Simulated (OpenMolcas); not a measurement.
# Multiconfigurational calculation for Fe⁴⁺

- system: Fe⁴⁺, among 6 point charges of −1.76 e at 1.82 Å, tetragonal octahedron (D4h), axial distortion 1.14, whose field is part of the energies.
- method: state-averaged SS-CASPT2, IPEA shift 0.25, imaginary shift 0.1 hartree, closed shells 3s 3p correlated, active space 4 electrons in the shell 3d, basis ANO-RCC-VDZP, DKH2 scalar Hamiltonian, spin-orbit coupling by RASSI with atomic mean-field integrals (OpenMolcas)

### Input
```
&GATEWAY
Coord
1

Fe 0.0 0.0 0.0
Basis=ANO-RCC-VDZP
Group=XYZ
NoMove
AngMom=0.0 0.0 0.0
AMFI
XField
3 Angstrom 0
1.820000 0.000000 0.000000 -1.760000
0.000000 1.820000 0.000000 -1.760000
0.000000 0.000000 2.074800 -1.760000
&SEWARD
&RASSCF
FileOrb=start.orb
Symmetry=1
Spin=5
nActEl=4 0 0
Inactive=3 6
Ras2=5 0
CIRoot=5 5 1
SDav=5
CIMx=300
Iter=120 100
PrWF=0.3
OrbListing=Nothing
MaxOrb=0
>>> COPY $Project.JobIph JOB001
&RASSCF
FileOrb=start.orb
Symmetry=1
Spin=3
nActEl=4 0 0
Inactive=3 6
Ras2=5 0
CIRoot=45 45 1
SDav=45
CIMx=300
Iter=120 100
PrWF=0.3
OrbListing=Nothing
MaxOrb=0
>>> COPY $Project.JobIph JOB002
&RASSCF
FileOrb=start.orb
Symmetry=1
Spin=1
nActEl=4 0 0
Inactive=3 6
Ras2=5 0
CIRoot=50 50 1
SDav=50
CIMx=300
Iter=120 100
PrWF=0.3
OrbListing=Nothing
MaxOrb=0
>>> COPY $Project.JobIph JOB003
&RASSI
NrOfJobIphs=3 5 45 50
1 2 3 4 5
1 2 3 4 5 6 7 8 9 10 11 12 13 14 15 16 17 18 19 20 21 22 23 24 25 26 27
28 29 30 31 32 33 34 35 36 37 38 39 40 41 42 43 44 45
1 2 3 4 5 6 7 8 9 10 11 12 13 14 15 16 17 18 19 20 21 22 23 24 25 26 27
28 29 30 31 32 33 34 35 36 37 38 39 40 41 42 43 44 45 46 47 48 49 50
IphNames
JOB001
JOB002
JOB003
EJob
SpinOrbit
DIPRint=1.0
SOCoupling=1000.0
Subsets=2
Property=9
'ANGMOM' 1 'ANGMOM' 2 'ANGMOM' 3 'MLTPL  1' 1 'MLTPL  1' 2 'MLTPL  1' 3
'AMFI' 1 'AMFI' 2 'AMFI' 3
SOProperty=3
'ANGMOM' 1 'ANGMOM' 2 'ANGMOM' 3
>>> COPY JOB001 $Project.JobIph
&CASPT2
Multistate=5 1 2 3 4 5
NoMult
Frozen=2 3
IPEA=0.25
Imaginary=0.1
MaxIter=60
WThr=0.0 0.3 0.05
PrWF=0.5
NoMix
>>> COPY JOB002 $Project.JobIph
&CASPT2
Multistate=45 1 2 3 4 5 6 7 8 9 10 11 12 13 14 15 16 17 18 19 20 21 22
23 24 25 26 27 28 29 30 31 32 33 34 35 36 37 38 39 40 41 42 43 44 45
NoMult
Frozen=2 3
IPEA=0.25
Imaginary=0.1
MaxIter=60
WThr=0.0 0.3 0.05
PrWF=0.5
NoMix
>>> COPY JOB003 $Project.JobIph
&CASPT2
Multistate=50 1 2 3 4 5 6 7 8 9 10 11 12 13 14 15 16 17 18 19 20 21 22
23 24 25 26 27 28 29 30 31 32 33 34 35 36 37 38 39 40 41 42 43 44 45 46
47 48 49 50
NoMult
Frozen=2 3
IPEA=0.25
Imaginary=0.1
MaxIter=60
WThr=0.0 0.3 0.05
PrWF=0.5
NoMix
```

The file start.orb holds starting orbitals from an earlier step. A driver script formed the levels outside the program, from RASSI's spin-orbit matrix and the CASPT2 energies (for multi-state variants, the effective Hamiltonian), averaged over the components of each term or state. The log and the time are those of the CASPT2 step.

Command:
```bash
OMP_NUM_THREADS=1 MOLCAS_MEM=1689 MOLCAS_PROJECT=a pymolcas a.inp > a.log  # once for each step of the input, in one work folder
```

### The program's output (extracts)
```
--- CASPT2 ---
Orbital specifications:
      -----------------------

      Symmetry species                           1   2
                                                ag  au
      Frozen orbitals                            2   3
      Inactive orbitals                          1   3
      Active orbitals                            5   0
      Secondary orbitals                         7  13
      Deleted orbitals                           0   0
      Number of basis functions                 15  19
Type of calculation                        SS-CASPT2
      Fock operator                              state-specific
      IPEA shift                                 0.25
      Real shift                                 0.00
      Imaginary shift                            0.10
      The input orbitals will be transformed to quasi-canonical
Reference energy:       -1279.2947807463
      E2 (Non-variational):      -0.2306187028
      Shift correction:          -0.0000487890
      E2 (Variational):          -0.2306674919
      Total energy:           -1279.5254482381
      Residual norm:              0.0000002865
      Reference weight:           0.96900
      Contributions to the CASPT2 correlation energy
      Active & Virtual Only:         -0.0251164589
      One Inactive Excited:          -0.1145052566
      Two Inactive Excited:          -0.0909969874
Reference energy:       -1279.2816118750
      E2 (Non-variational):      -0.2297932195
      Shift correction:          -0.0000476861
      E2 (Variational):          -0.2298409056
      Total energy:           -1279.5114527806
      Residual norm:              0.0000003039
      Reference weight:           0.96927
      Contributions to the CASPT2 correlation energy
      Active & Virtual Only:         -0.0246859182
      One Inactive Excited:          -0.1142014273
      Two Inactive Excited:          -0.0909058740
::    CASPT2 Root  1     Total energy:  -1279.52544824
::    CASPT2 Root  2     Total energy:  -1279.51145278
::    CASPT2 Root  3     Total energy:  -1279.50801419
::    CASPT2 Root  4     Total energy:  -1279.50162223
::    CASPT2 Root  5     Total energy:  -1279.50162223
--- CASPT2 ---
Orbital specifications:
      -----------------------

      Symmetry species                           1   2
                                                ag  au
      Frozen orbitals                            2   3
      Inactive orbitals                          1   3
      Active orbitals                            5   0
      Secondary orbitals                         7  13
      Deleted orbitals                           0   0
      Number of basis functions                 15  19
Type of calculation                        SS-CASPT2
      Fock operator                              state-specific
      IPEA shift                                 0.25
      Real shift                                 0.00
      Imaginary shift                            0.10
      The input orbitals will be transformed to quasi-canonical
Reference energy:       -1279.1704854435
      E2 (Non-variational):      -0.2321916480
      Shift correction:          -0.0000522769
      E2 (Variational):          -0.2322439249
      Total energy:           -1279.4027293684
      Residual norm:              0.0000001023
      Reference weight:           0.96854
      Contributions to the CASPT2 correlation energy
      Active & Virtual Only:         -0.0246005258
      One Inactive Excited:          -0.1203814456
      Two Inactive Excited:          -0.0872096765
Reference energy:       -1279.1704854435
      E2 (Non-variational):      -0.2321916503
      Shift correction:          -0.0000522769
      E2 (Variational):          -0.2322439271
      Total energy:           -1279.4027293706
      Residual norm:              0.0000001023
      Reference weight:           0.96854
      Contributions to the CASPT2 correlation energy
      Active & Virtual Only:         -0.0246005226
      One Inactive Excited:          -0.1203814512
      Two Inactive Excited:          -0.0872096765
::    CASPT2 Root  1     Total energy:  -1279.40272937
::    CASPT2 Root  2     Total energy:  -1279.40272937
::    CASPT2 Root  3     Total energy:  -1279.40083942
::    CASPT2 Root  4     Total energy:  -1279.40080648
::    CASPT2 Root  5     Total energy:  -1279.39561242
::    CASPT2 Root  6     Total energy:  -1279.39178738
::    CASPT2 Root  7     Total energy:  -1279.39178738
::    CASPT2 Root  8     Total energy:  -1279.39017254
::    CASPT2 Root  9     Total energy:  -1279.39378897
::    CASPT2 Root 10     Total energy:  -1279.39001775
::    CASPT2 Root 11     Total energy:  -1279.39001775
::    CASPT2 Root 12     Total energy:  -1279.39085979
::    CASPT2 Root 13     Total energy:  -1279.38485987
::    CASPT2 Root 14     Total energy:  -1279.38485988
::    CASPT2 Root 15     Total energy:  -1279.38864252
::    CASPT2 Root 16     Total energy:  -1279.38626803
::    CASPT2 Root 17     Total energy:  -1279.38007221
::    CASPT2 Root 18     Total energy:  -1279.38007222
::    CASPT2 Root 19     Total energy:  -1279.37479604
::    CASPT2 Root 20     Total energy:  -1279.37069781
::    CASPT2 Root 21     Total energy:  -1279.37173520
::    CASPT2 Root 22     Total energy:  -1279.37173520
::    CASPT2 Root 23     Total energy:  -1279.36946899
::    CASPT2 Root 24     Total energy:  -1279.36905775
::    CASPT2 Root 25     Total energy:  -1279.36905775
::    CASPT2 Root 26     Total energy:  -1279.36763244
::    CASPT2 Root 27     Total energy:  -1279.36338833
::    CASPT2 Root 28     Total energy:  -1279.35791775
::    CASPT2 Root 29     Total energy:  -1279.35638752
::    CASPT2 Root 30     Total energy:  -1279.35638752
--- CASPT2 ---
Orbital specifications:
      -----------------------

      Symmetry species                           1   2
                                                ag  au
      Frozen orbitals                            2   3
      Inactive orbitals                          1   3
      Active orbitals                            5   0
      Secondary orbitals                         7  13
      Deleted orbitals                           0   0
      Number of basis functions                 15  19
Type of calculation                        SS-CASPT2
      Fock operator                              state-specific
      IPEA shift                                 0.25
      Real shift                                 0.00
      Imaginary shift                            0.10
      The input orbitals will be transformed to quasi-canonical
Reference energy:       -1279.1123623399
      E2 (Non-variational):      -0.2329342994
      Shift correction:          -0.0000523689
      E2 (Variational):          -0.2329866683
      Total energy:           -1279.3453490082
      Residual norm:              0.0000000760
      Reference weight:           0.96837
      Contributions to the CASPT2 correlation energy
      Active & Virtual Only:         -0.0227152592
      One Inactive Excited:          -0.1276791980
      Two Inactive Excited:          -0.0825398422
Reference energy:       -1279.1119220958
      E2 (Non-variational):      -0.2337778053
      Shift correction:          -0.0000520127
      E2 (Variational):          -0.2338298180
      Total energy:           -1279.3457519138
      Residual norm:              0.0000000785
      Reference weight:           0.96833
      Contributions to the CASPT2 correlation energy
      Active & Virtual Only:         -0.0230725790
      One Inactive Excited:          -0.1268012769
      Two Inactive Excited:          -0.0839039494
::    CASPT2 Root  1     Total energy:  -1279.34534901
::    CASPT2 Root  2     Total energy:  -1279.34575191
::    CASPT2 Root  3     Total energy:  -1279.34575191
::    CASPT2 Root  4     Total energy:  -1279.34436061
::    CASPT2 Root  5     Total energy:  -1279.34151659
::    CASPT2 Root  6     Total energy:  -1279.34197190
::    CASPT2 Root  7     Total energy:  -1279.34197190
::    CASPT2 Root  8     Total energy:  -1279.33910851
::    CASPT2 Root  9     Total energy:  -1279.33945605
::    CASPT2 Root 10     Total energy:  -1279.33284075
::    CASPT2 Root 11     Total energy:  -1279.33065567
::    CASPT2 Root 12     Total energy:  -1279.33578317
::    CASPT2 Root 13     Total energy:  -1279.33578317
::    CASPT2 Root 14     Total energy:  -1279.32975246
::    CASPT2 Root 15     Total energy:  -1279.32477160
::    CASPT2 Root 16     Total energy:  -1279.32477161
::    CASPT2 Root 17     Total energy:  -1279.33207025
::    CASPT2 Root 18     Total energy:  -1279.32773780
::    CASPT2 Root 19     Total energy:  -1279.31433330
::    CASPT2 Root 20     Total energy:  -1279.31454807
::    CASPT2 Root 21     Total energy:  -1279.31454807
::    CASPT2 Root 22     Total energy:  -1279.32045936
::    CASPT2 Root 23     Total energy:  -1279.30542680
::    CASPT2 Root 24     Total energy:  -1279.30660737
::    CASPT2 Root 25     Total energy:  -1279.29463663
::    CASPT2 Root 26     Total energy:  -1279.28442184
::    CASPT2 Root 27     Total energy:  -1279.28442184
::    CASPT2 Root 28     Total energy:  -1279.28319886
::    CASPT2 Root 29     Total energy:  -1279.26542604
::    CASPT2 Root 30     Total energy:  -1279.26228893
```

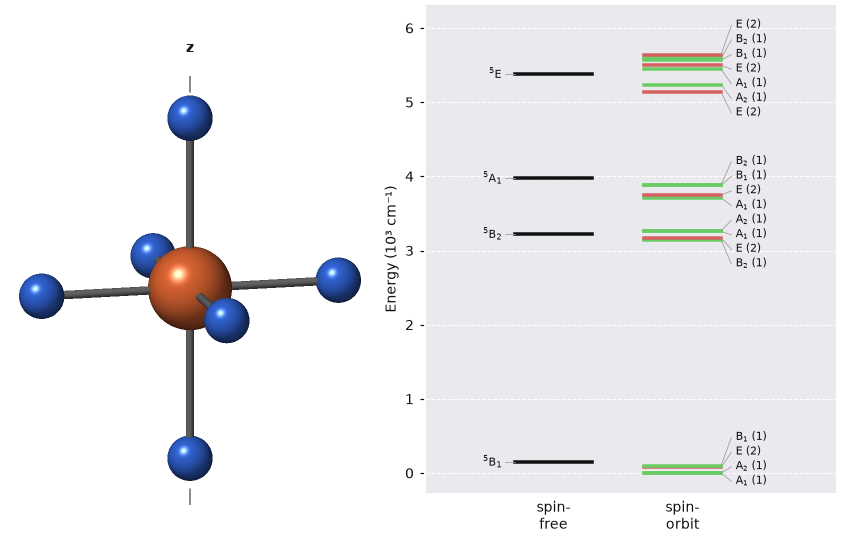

**Figure 1.** Fe⁴⁺ (3d⁴) among 6 point charges of −1.76 e at 1.82 Å, arranged as: tetragonal octahedron (D4h), axial distortion 1.14, with its levels. Labels give the representation in O, Td, D4 or D3 as the site allows (double group for half-integer spin) where it could be assigned and, in brackets, the degeneracy; spin-free states, where drawn, share the zero of the spin-orbit levels. The ground level is A₁, non-degenerate, 100 % from states of spin multiplicity 5. The next level lies only 0.53 cm⁻¹ higher, so the two form a quasi-doublet; the first real gap is 75 cm⁻¹. The lowest spin-free state is ⁵B₁, from the free-ion D term; of the same spin there follow at 3,070 cm⁻¹ (⁵B₂), 3,830 cm⁻¹ (⁵A₁) and 5,230 cm⁻¹ (⁵E) above it.

### Results in brief

- outcome: converged
- energy of the lowest spin-free term: −1279.52545 hartree
- energy of the lowest spin-orbit level: −1279.52613 hartree
- CASPT2 correlation energy: −0.2307 hartree
- largest spread among components of a term: 0.0 cm⁻¹
- lowest reference weight: 0.957
- hardware: 1 thread of Arm Neoverse N1, 24 GiB of memory available, shared host
- wall time: 9.1 s

### Remarks

Caveats: point charges lack covalency, field too small at true ligand charges; small active space favours high spin, ground spin may be wrong.
